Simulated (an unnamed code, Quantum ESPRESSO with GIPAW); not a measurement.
# Solid-state NMR of CO2 by GIPAW, part 2 of 2

Aim: the magnetic shielding tensor of every site in CO2 and the field gradients at its nuclei.

Quantum ESPRESSO with GIPAW; PBEsol.

So far. Step 3 (Magnetic response): In this run the largest span is that of C (site symmetry 2), with principal values -77.8, -77.2 and 273.5 ppm. On O the most shielded direction lies along its short bond to C: a field along the bond can't mix the bonding orbital with those across it, so the paramagnetic term is smallest there.

## (4) Field gradients

Level of this step: DFT, PBEsol, plane-wave PAW, default files, scalar-relativistic, field gradients (unnamed code).

17O has a quadrupole moment, which couples to the field gradient and broadens the lines. The gradient is a property of the ground-state density and needs no response; it is taken from a second code that counts the whole PAW charge. C_Q = eQV_zz/h, with Q = -0.02558 barn for 17O.

This step: DFT, PBEsol, plane-wave PAW, default files (PAW set soft_2), scalar-relativistic, field gradients (unnamed code), on the same atoms.

Input file input.yaml:

```yaml
crystal:
  lattice:
    - [5.069311, 0.0, 0.0]
    - [0.0, 5.069311, 0.0]
    - [0.0, 0.0, 7.232025]
  atoms:
    - { symbol: O, position: [0.1678416024, 0.1586795745, 0.247865076] }
    - { symbol: O, position: [0.8321583976, 0.8413204255, 0.747865076] }
    - { symbol: O, position: [0.3413204255, 0.6678416024, 0.497865076] }
    - { symbol: O, position: [0.6586795745, 0.3321583976, -0.002134924] }
    - { symbol: O, position: [0.1586795745, 0.1678416024, 0.752134924] }
    - { symbol: O, position: [0.8413204255, 0.8321583976, 0.252134924] }
    - { symbol: O, position: [0.3321583976, 0.6586795745, 1.002134924] }
    - { symbol: O, position: [0.6678416024, 0.3413204255, 0.502134924] }
    - { symbol: C, position: [0.4952354043, 0.4952354043, 0.0] }
    - { symbol: C, position: [0.5047645957, 0.5047645957, 0.5] }
    - { symbol: C, position: [0.0047645957, 0.9952354043, 0.25] }
    - { symbol: C, position: [0.9952354043, 0.0047645957, 0.75] }
kpoints:
  mp_grid: { grid: [4, 4, 3] }
scf:
  occupations: { method: fixed }
hamiltonian:
  xc: pbesol
  pseudopotentials: { kind: paw, frozen_core: stored }
output:
  forces: false
  stress: false
  efg: { quadrupole_moments_barn: { O: -0.02558 } }
```

Run with:

```bash
> dft run input.yaml --threads 4 --pin off --max-ram 8192MiB --backend cpu --events-out ev --progress --plain --runs-dir out
```

Output:

```text
[... set-up, SCF cycles and energies left out ...]
--- PAW observables at the nuclei: V_zz in 10²¹ V/m², potentials from the cell's mean, atoms counted from 1 ---
  atom   1  O  V_zz =    +7.375180   η = 0.0866   by run symmetry: allowed   C_q = -4.5617 MHz
  atom   2  O  V_zz =    +7.375180   η = 0.0866   by run symmetry: allowed   C_q = -4.5617 MHz
  atom   3  O  V_zz =    +7.375180   η = 0.0866   by run symmetry: allowed   C_q = -4.5617 MHz
  atom   4  O  V_zz =    +7.375180   η = 0.0866   by run symmetry: allowed   C_q = -4.5617 MHz
  atom   5  O  V_zz =    +7.375180   η = 0.0866   by run symmetry: allowed   C_q = -4.5617 MHz
  atom   6  O  V_zz =    +7.375180   η = 0.0866   by run symmetry: allowed   C_q = -4.5617 MHz
  atom   7  O  V_zz =    +7.375180   η = 0.0866   by run symmetry: allowed   C_q = -4.5617 MHz
  atom   8  O  V_zz =    +7.375180   η = 0.0866   by run symmetry: allowed   C_q = -4.5617 MHz
  atom   9  C  V_zz =    -2.563709   η = 0.0464   by run symmetry: allowed
  atom  10  C  V_zz =    -2.563709   η = 0.0464   by run symmetry: allowed
  atom  11  C  V_zz =    -2.563709   η = 0.0464   by run symmetry: allowed
  atom  12  C  V_zz =    -2.563709   η = 0.0464   by run symmetry: allowed
[the lines on potentials at the nuclei are left out]
```

Wall time 2.4 s (4 threads of Arm Neoverse V1, shared host); peak memory 0.43 GiB; 7 s of CPU time.

Among nuclei of half-integer spin the second-order effect is largest for 17O on O (spin 5/2, C_Q -4.56 MHz): at 9.4 T it moves the centre of gravity of the MAS line by -42 ppm from δ_iso, and by a quarter of that at twice the field, by δ_Q = −(3/40)(C_Q/ν0)²(1 + η²/3)[I(I+1) − 3/4]/[I²(2I−1)²] × 10⁶ ppm with ν0 = 54.3 MHz.

## (5) NMR parameters by site

A shielding is counted from the bare nucleus and a shift from a reference compound, with the opposite sign. Here the reference is a mean over several measured solids, with the slope held at one.

Shifts follow from reference lines fitted to measured solids with this functional and these files. 13C: δ = (162.2 − σ), zero at TMS, fitted to 6 measured values, from C, KHCO3, Li2CO3, MgCO3, Na2CO3 and SiC, with a scatter of 0.77 ppm r.m.s., on σ without the shape term. Kinds of site that fitted badly were split off after the misses were seen, so the scatter is that of the points kept.

Covalently bonded atoms count as neighbours within 1.18 times the sum of their radii. Otherwise a cation's neighbours lie within 1.2 times its shortest bond (1.3 for large cations, each anion's radius taken off where they differ), and an anion's are the cations that count it.

```csv
site,atom no.,atoms in cell,surroundings,bonds (Å),δ_iso (ppm),C_Q (MHz),η_Q
O,1,8,bound to C,1.171,-,-4.56,0.09
C,9,4,CO2,1.171,122.7,-,-
```

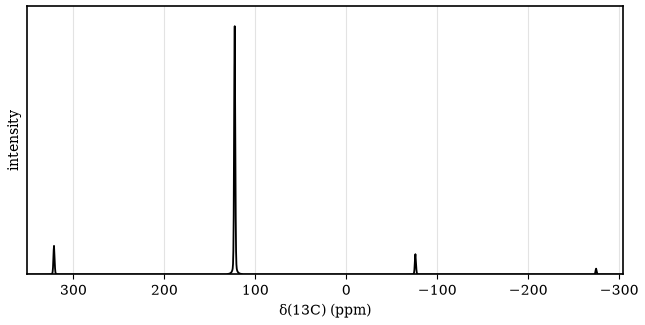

Simulated spectrum: 13C MAS at 20 kHz, 9.4 T (100.7 MHz), lines broadened by 1.5 ppm; rigid lattice, with dipolar and J couplings left out. Lines over 1.5 % of the strongest (ppm: area): 321.4: 0.12, 122.7: 1.00, -76.0: 0.08, -274.7: 0.02. Spinning sidebands lie 198.7 ppm apart.

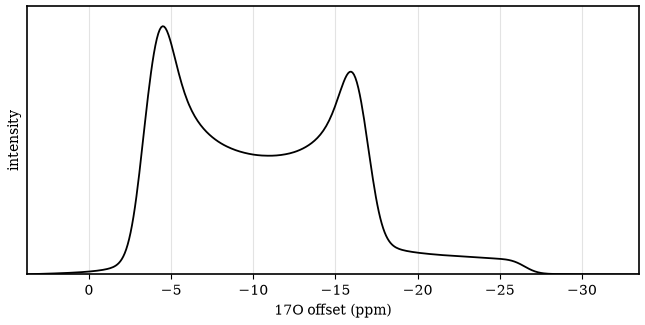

Simulated spectrum: 17O fast MAS, 18.8 T (108.6 MHz), central transition to second order, lines broadened by 1.5 ppm; the axis counts ppm from the isotropic position of O, as −Δσ; rigid lattice, with dipolar and J couplings and satellite transitions left out. Most prominent maxima (ppm: height): -4.5: 1.00, -15.9: 0.82.

## (6) Other settings and structures

Each row names what was changed: another mesh tests the sampling of the zone.

Changes of σ_iso (ppm) against the run above (PBEsol, cutoffs 55 and 330 Ry, mesh 3×3×2).

```csv
run,f-sum miss,O,C
mesh 4×4×3,0.0036,-0.0,+0.0
```

## (7) Results

```json
{"13C shift": "122.7 ppm", "17O shielding without shape term": "180.6 ppm", "17O size of C_Q": "4.56 MHz"}
```

In words: 13C has one site (CO2), with isotropic shift 122.7 ppm. Going to mesh 4×4×3 changes no isotropic shielding by more than 0.015 ppm, so the main run is converged in that respect. A higher cutoff was not carried through on these files. In PBE checks against another PAW code, field gradients made this way came out (cores as stored) 4 to 9 % larger on O (three silicas and corundum) and 6 % smaller on Al (corundum alone). This build of gipaw.x prints that it is not audited and that its numbers are no references by themselves. It also reports spline_ps as false although the input sets it; why was not traced. The field gradients use PAW files made for PBE.

[Banner, clock, file and message-heading lines were taken out of the pw.x and gipaw.x logs.]

[Logs are printed without paths, hosts, clocks, repeated set-up lines and the standing remarks that a program may print on its own settings, such as how far it seeks lower states.]

[Hosts, paths, dates, database ids (printed as entryN), source tags and the programs' standing remarks are cut or masked in the printed files.]

[Where no reference line passes its bar on scatter, no shift is given, so a measured shift of this compound may stand uncompared.]

[This study's Quantum ESPRESSO runs used a patched development version (8.0dev).]
